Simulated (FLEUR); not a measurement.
# Energy of Sr along an even scaling of the cell

System: Sr (Fm-3m, 1 atom in the cell).
Method: Kohn-Sham DFT of a periodic cell, WC, all-electron, no spin polarisation (FLEUR MaX-R8.1 (later development tree)).

The 5 runs differ only in the geometry, by an even scaling of the cell at fixed fractional positions. The structure derives from an entry of the Crystallography Open Database.

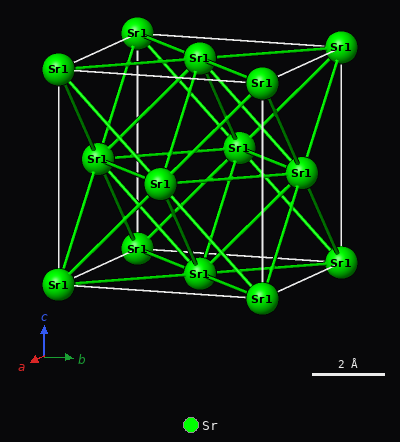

Figure 1. The structure of run 3 (ball-and-stick view of the cell 4 times as large as that of the calculation, set on its symmetry axes, seen slightly off an axis; atoms are numbered from 1 in the order of the input).

## Input of run 3
```
<?xml version="1.0" encoding="UTF-8" standalone="no"?>
<fleurInput fleurInputVersion="0.39">
   <comment>
      Sr                                                                                                  
   </comment>
   <calculationSetup>
      <cutoffs Kmax="4.1" Gmax="12.7" GmaxXC="12.7" numbands="0"/>
      <scfLoop itmax="60" minDistance="0.00001" maxIterBroyd="15" imix="Anderson" alpha="0.05" precondParam="0.0" spinf="2.0" sdNocoIR="T"/>
      <coreElectrons ctail="T" frcor="F" kcrel="0" coretail_lmax="0"/>
      <xcFunctional name="wc" relativisticCorrections="F"/>
      <magnetism jspins="1"/>
      <soc l_soc="F" theta="0.0" phi="0.0" spav="F"/>
      <expertModes spex="0" secvar="F"/>
      <geometryOptimization l_f="F" forcealpha="1.0" forcemix="BFGS" epsdisp="0.00001" epsforce="0.00001"/>
      <ldaU l_linMix="F" mixParam="0.05" spinf="1.0"/>
   </calculationSetup>
   <cell>
      <bzIntegration valenceElectrons="10.0" mode="hist" fermiSmearingEnergy="0.00183747">
         <kPointListSelection listName="default-1"/>
         <!-- k-points included here -->
         <xi:include xmlns:xi="http://www.w3.org/2001/XInclude" href="kpts.xml"> </xi:include>
      </bzIntegration>
      <!-- symmetry operations included here -->
      <xi:include xmlns:xi="http://www.w3.org/2001/XInclude" href="sym.xml"> </xi:include>
      <bulkLattice scale="1.0">
         <bravaisMatrix>
            <row-1>    0.0000000000000000     5.7492082751768097     5.7492082751768097</row-1>
            <row-2>    5.7492082751768097     0.0000000000000000     5.7492082751768097</row-2>
            <row-3>    5.7492082751768097     5.7492082751768097     0.0000000000000000</row-3>
         </bravaisMatrix>
      </bulkLattice>
   </cell>
   <atomSpecies>
      <species name="Strontium (Sr)" element="Sr" atomicNumber="38">
         <mtSphere radius="2.66" gridPoints="879" logIncrement="0.014"/>
         <atomicCutoffs lmax="11" lnonsphr="8"/>
         <electronConfig flipSpins="F">
            <coreConfig>(1s1/2) (2s1/2) (2p1/2) (2p3/2) (3s1/2) (3p1/2) (3p3/2) (3d3/2) (3d5/2)</coreConfig>
            <valenceConfig>(4s1/2) (4p1/2) (4p3/2) (5s1/2)</valenceConfig>
         </electronConfig>
         <energyParameters s="5" p="4" d="4" f="4"/>
         <lo type="SCLO" l="0" n="4" eDeriv="0"/>
         <lo type="HELO" l="1" n="5" eDeriv="0"/>
         <lo type="HELO" l="1" n="5" eDeriv="1"/>
         <lo type="SCLO" l="2" n="4" eDeriv="2"/>
         <lo type="SCLO" l="3" n="4" eDeriv="2"/>
      </species>
   </atomSpecies>
   <atomGroups>
      <atomGroup species="Strontium (Sr)">
         <relPos label="                   1">.0000000000 .0000000000 .0000000000</relPos>
         <force calculate="T" relaxXYZ="TTT"/>
      </atomGroup>
   </atomGroups>
   <output dos="F" band="F" slice="F">
      <checks vchk="F" cdinf="F"/>
      <bandDOS minEnergy="-.5*Htr" maxEnergy="0.5*Htr" sigma="0.015" storeEVData="T"/>
      <vacuumDOS vacdos="F" integ="F" star="F" nstars="0" locx1="0.0" locy1="0.0" locx2="0.0" locy2="0.0" nstm="0" tworkf="0.0"/>
      <unfoldingBand unfoldBand="F" supercellX="1" supercellY="1" supercellZ="1"/>
      <plotting iplot="0" polar="F">
         <plot TwoD="T" vec1="  1.0  0.0  0.0" vec2="  0.0  1.0  0.0" vec3="  0.0  0.0  1.0" zero="  0.0  0.0  0.0" file="plot"/>
      </plotting>
      <chargeDensitySlicing numkpt="0" minEigenval="0.0" maxEigenval="0.0" nnne="0" pallst="F"/>
      <specialOutput eonly="F"/>
      <moessbauerParams electricFieldGradient="T" isomerShift="T" coreHyperfine="T" valenceHyperfine="T"/>
      <magneticCircularDichroism mcd="F" energyLo="-10.0" energyUp="0.0"/>
   </output>
  <!-- We include the file relax.xml here to enable relaxations (see documentation) -->
  <xi:include xmlns:xi="http://www.w3.org/2001/XInclude" href="relax.xml"> <xi:fallback/> </xi:include>
</fleurInput>
```

Run 4 has the same physical settings and fractional positions; its lattice vectors (Å) are:
```
   0.000000    3.082386    3.082386
   3.082386    0.000000    3.082386
   3.082386    3.082386    0.000000
```

## Results, with one run withheld

```csv
run,volume per atom (Å³),"free energy per atom, from the lowest run given (meV)"
1,52.940,0.00
2,54.067,2.72
3,56.319,12.68
4,58.572,?
5,59.698,36.93
```

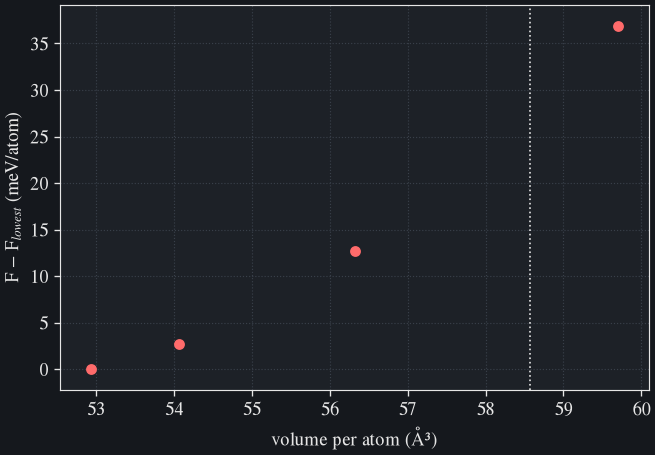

Figure 2. Free energy per atom of the runs given; the dotted line marks run 4.

What should run 4 give?

A quadratic polynomial in V^(−2/3) (the Birch–Murnaghan form), fitted to the 4 runs given, misses them by at most 0.01 meV per atom. With x = V^(−2/3) − 0.06860 Å⁻², it reads F = 9.1695 − 6036.7 x + 9.0197e+05 x² (meV per atom). At run 4 it gives 27.78 meV per atom, and the run itself gives 27.75. The fit has no minimum inside this range.

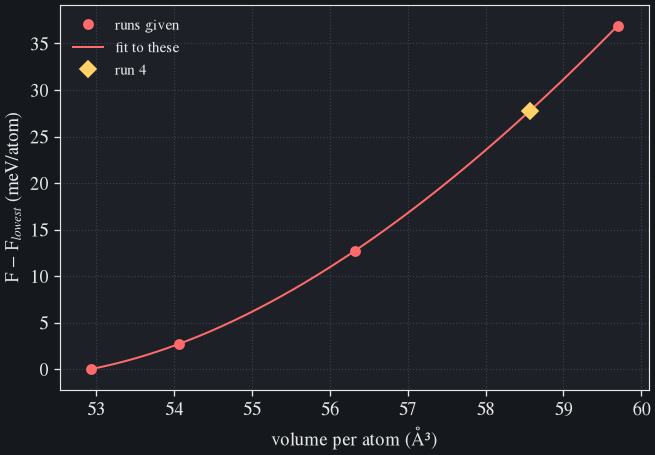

Figure 3. The fit and the withheld run.

## Output (run 4)
```
Welcome to FLEUR        (www.flapw.de)
      MaX-Release 8.1          (www.max-centre.eu)

 ========== k-point set info ==========
 Selected k-point list: default-1
 k-point list type: mesh
 8 x 8 x 8
 Number of k points: 29

 ------------Calculation Setup---------------------------
 Number of MPI-tasks      :            1
 Number of PE/node        :            1
 Number of OMP-threads    :            1
 Most efficient MPI parallelization for:
           1          29
 Additional eigenvalue parallelization possible
 Number of basis functions:          512
 Approximate size of matrices (H+S) per k-point:         0.004 GB
 --------------------------------------------------------

 Iteration:     1   Distance:       1.40920857 me/bohr^3

 Iteration:     2   Distance:       1.33701971 me/bohr^3

 Iteration:     3   Distance:       0.23763470 me/bohr^3

 Iteration:     4   Distance:       0.03766439 me/bohr^3

 Iteration:     5   Distance:       0.03284787 me/bohr^3

 Iteration:     6   Distance:       0.00287172 me/bohr^3

 Iteration:     7   Distance:       0.00258600 me/bohr^3

 Iteration:     8   Distance:       0.00028351 me/bohr^3

 Iteration:     9   Distance:       0.00004580 me/bohr^3

 Iteration:    10   Distance:       0.00004137 me/bohr^3

 Iteration:    11   Distance:       0.00000438 me/bohr^3

 ********************************************************************
 Run finished successfully
 Stop message:
   all done
 ********************************************************************
```

Wall-clock times: WC equation of state (4 runs), 43 to 52 s each; WC band structure, 56 s. They ran on one thread of AMD EPYC 7571. Launch command of the longest: `inpgen -f crystal.txt -profile fastHighL; fleur_MPI; fleur_MPI (bands)`. The times give a sense of scale, and aren't a controlled comparison. The hosts were shared with other jobs, which can slow a run.
